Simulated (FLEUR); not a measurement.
**Mg: 5 runs along one coordinate**

System: Mg (P6₃/mmc, 2 atoms in the cell).
Method: Kohn-Sham DFT of a periodic cell, PBE, all-electron, no spin polarisation (FLEUR MaX-R8.1 (later development tree)).

The 5 runs differ only in the geometry, by an even scaling of the cell at fixed fractional positions. The structure derives from an entry of the Crystallography Open Database.

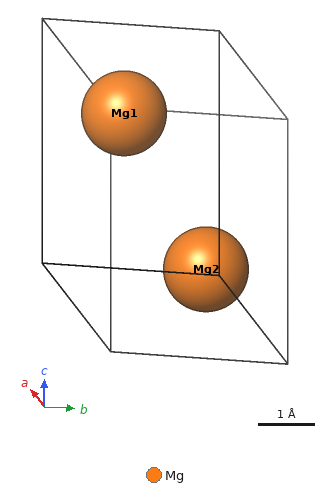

Figure 1. The structure of run 3 (spheres-only view of the cell of the calculation, seen at an oblique angle; atoms are numbered from 1 in the order of the input). An atom can appear more than once, as a periodic image.

### Input of run 3
```
<?xml version="1.0" encoding="UTF-8" standalone="no"?>
<fleurInput fleurInputVersion="0.39">
   <comment>
      Mg                                                                                                  
   </comment>
   <calculationSetup>
      <cutoffs Kmax="4.1" Gmax="12.7" GmaxXC="12.7" numbands="0"/>
      <scfLoop itmax="60" minDistance="0.00001" maxIterBroyd="15" imix="Anderson" alpha="0.05" precondParam="0.0" spinf="2.0" sdNocoIR="T"/>
      <coreElectrons ctail="T" frcor="F" kcrel="0" coretail_lmax="0"/>
      <xcFunctional name="pbe" relativisticCorrections="F"/>
      <magnetism jspins="1"/>
      <soc l_soc="F" theta="0.0" phi="0.0" spav="F"/>
      <expertModes spex="0" secvar="F"/>
      <geometryOptimization l_f="F" forcealpha="1.0" forcemix="BFGS" epsdisp="0.00001" epsforce="0.00001"/>
      <ldaU l_linMix="F" mixParam="0.05" spinf="1.0"/>
   </calculationSetup>
   <cell>
      <bzIntegration valenceElectrons="20.0" mode="hist" fermiSmearingEnergy="0.00183747">
         <kPointListSelection listName="default-1"/>
         <!-- k-points included here -->
         <xi:include xmlns:xi="http://www.w3.org/2001/XInclude" href="kpts.xml"> </xi:include>
      </bzIntegration>
      <!-- symmetry operations included here -->
      <xi:include xmlns:xi="http://www.w3.org/2001/XInclude" href="sym.xml"> </xi:include>
      <bulkLattice scale="1.0">
         <bravaisMatrix>
            <row-1>    6.0646980516787794     0.0000000000000000     0.0000000000000000</row-1>
            <row-2>   -3.0323490258393897     5.2521825791012002     0.0000000000000000</row-2>
            <row-3>    0.0000000000000000     0.0000000000000000     9.8460400270033794</row-3>
         </bravaisMatrix>
      </bulkLattice>
   </cell>
   <atomSpecies>
      <species name="Magnesium (Mg)" element="Mg" atomicNumber="12">
         <mtSphere radius="2.66" gridPoints="879" logIncrement="0.013"/>
         <atomicCutoffs lmax="10" lnonsphr="10"/>
         <electronConfig flipSpins="F">
            <coreConfig>(1s1/2)</coreConfig>
            <valenceConfig>(2s1/2) (2p1/2) (2p3/2) (3s1/2)</valenceConfig>
         </electronConfig>
         <energyParameters s="3" p="2" d="3" f="4"/>
         <lo type="SCLO" l="0" n="2" eDeriv="0"/>
         <lo type="HELO" l="1" n="3" eDeriv="0"/>
         <lo type="HELO" l="1" n="3" eDeriv="1"/>
         <lo type="SCLO" l="2" n="3" eDeriv="2"/>
         <lo type="SCLO" l="3" n="4" eDeriv="2"/>
      </species>
   </atomSpecies>
   <atomGroups>
      <atomGroup species="Magnesium (Mg)">
         <relPos label="                   1">-1.000/3.000 1.000/3.000 -1.000/4.000</relPos>
         <relPos label="                   2">1.000/3.000 -1.000/3.000 1.000/4.000</relPos>
         <force calculate="T" relaxXYZ="TTT"/>
      </atomGroup>
   </atomGroups>
   <output dos="F" band="F" slice="F">
      <checks vchk="F" cdinf="F"/>
      <bandDOS minEnergy="-.5*Htr" maxEnergy="0.5*Htr" sigma="0.015" storeEVData="T"/>
      <vacuumDOS vacdos="F" integ="F" star="F" nstars="0" locx1="0.0" locy1="0.0" locx2="0.0" locy2="0.0" nstm="0" tworkf="0.0"/>
      <unfoldingBand unfoldBand="F" supercellX="1" supercellY="1" supercellZ="1"/>
      <plotting iplot="0" polar="F">
         <plot TwoD="T" vec1="  1.0  0.0  0.0" vec2="  0.0  1.0  0.0" vec3="  0.0  0.0  1.0" zero="  0.0  0.0  0.0" file="plot"/>
      </plotting>
      <chargeDensitySlicing numkpt="0" minEigenval="0.0" maxEigenval="0.0" nnne="0" pallst="F"/>
      <specialOutput eonly="F"/>
      <moessbauerParams electricFieldGradient="T" isomerShift="T" coreHyperfine="T" valenceHyperfine="T"/>
      <magneticCircularDichroism mcd="F" energyLo="-10.0" energyUp="0.0"/>
   </output>
  <!-- We include the file relax.xml here to enable relaxations (see documentation) -->
  <xi:include xmlns:xi="http://www.w3.org/2001/XInclude" href="relax.xml"> <xi:fallback/> </xi:include>
</fleurInput>
```

Run 4 has the same physical settings and fractional positions; its lattice vectors (Å) are:
```
   3.251532    0.000000    0.000000
  -1.625766    2.815910    0.000000
   0.000000    0.000000    5.278864
```

### Results, with one run withheld

| run | volume per atom (Å³) | free energy per atom, from the lowest run given (meV) |
| --- | --- | --- |
| 1 | 21.843 | 6.52 |
| 2 | 22.308 | 2.01 |
| 3 | 23.237 | 0.00 |
| 4 | 24.167 | ? |
| 5 | 24.631 | 11.32 |

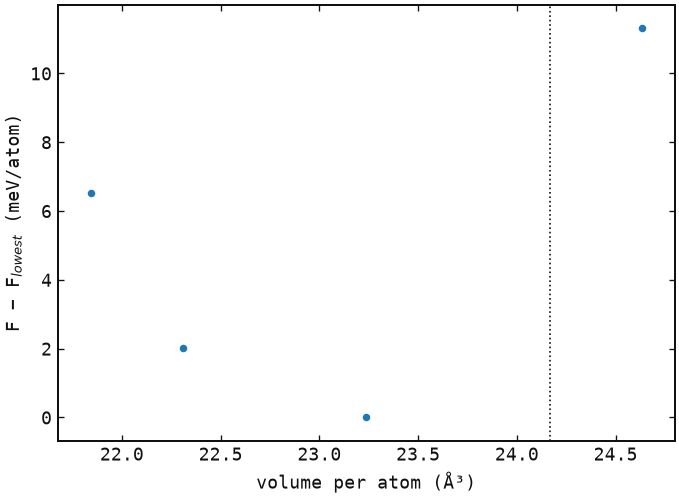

Figure 2. Free energy per atom of the runs given; the dotted line marks run 4.

Fit the runs given and predict run 4.

A quadratic polynomial in V^(−2/3) (the Birch–Murnaghan form), fitted to the 4 runs given, misses them by under 0.01 meV per atom. With x = V^(−2/3) − 0.12377 Å⁻², it reads F = −0.30042 + 50.385 x + 3.7372e+05 x² (meV per atom). At run 4 it gives 5.89 meV per atom, and the run itself gives 5.89. The fit has its minimum at 22.984 Å³ per atom, where V d²F/dV² gives 35.4 GPa. Cell shape and fractional positions are held, so this is the stiffness under even scaling; the relaxed bulk modulus wasn't computed.

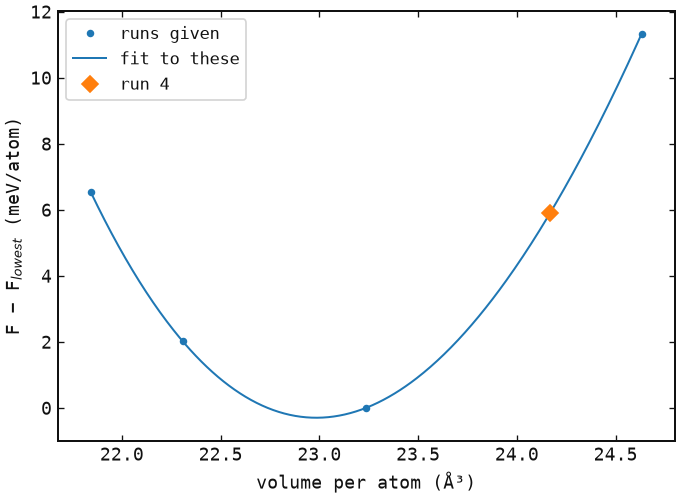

Figure 3. The fit and the withheld run.

### Output (run 4)
```
Welcome to FLEUR        (www.flapw.de)
      MaX-Release 8.1          (www.max-centre.eu)

 ========== k-point set info ==========
 Selected k-point list: default-1
 k-point list type: mesh
 10 x 10 x 5
 Number of k points: 42

 ------------Calculation Setup---------------------------
 Number of MPI-tasks      :            1
 Number of PE/node        :            1
 Number of OMP-threads    :            1
 Most efficient MPI parallelization for:
           1           2           3           6           7          14          21          42
 Additional eigenvalue parallelization possible
 Number of basis functions:          457
 Approximate size of matrices (H+S) per k-point:         0.003 GB
 --------------------------------------------------------

 Iteration:     1   Distance:       2.57064782 me/bohr^3

 Iteration:     2   Distance:       2.44023479 me/bohr^3

 Iteration:     3   Distance:       0.59159161 me/bohr^3

 Iteration:     4   Distance:       0.18898320 me/bohr^3

 Iteration:     5   Distance:       0.06993917 me/bohr^3

 Iteration:     6   Distance:       0.00856539 me/bohr^3

 Iteration:     7   Distance:       0.00841463 me/bohr^3

 Iteration:     8   Distance:       0.00014605 me/bohr^3

 Iteration:     9   Distance:       0.00008715 me/bohr^3

 Iteration:    10   Distance:       0.00000762 me/bohr^3

 ********************************************************************
 Run finished successfully
 Stop message:
   all done
 ********************************************************************
```

Wall times with 2 atoms in the input: PBE equation of state (4 runs), 38 to 45 s each; PBE band structure, 48 s. They ran on one thread of Arm Neoverse N1. Launch command of the longest: `inpgen -f crystal.txt -profile fastHighL; fleur_MPI; fleur_MPI (bands)`. Each time covers all that its run computed. The hosts were shared, so the times are rough.
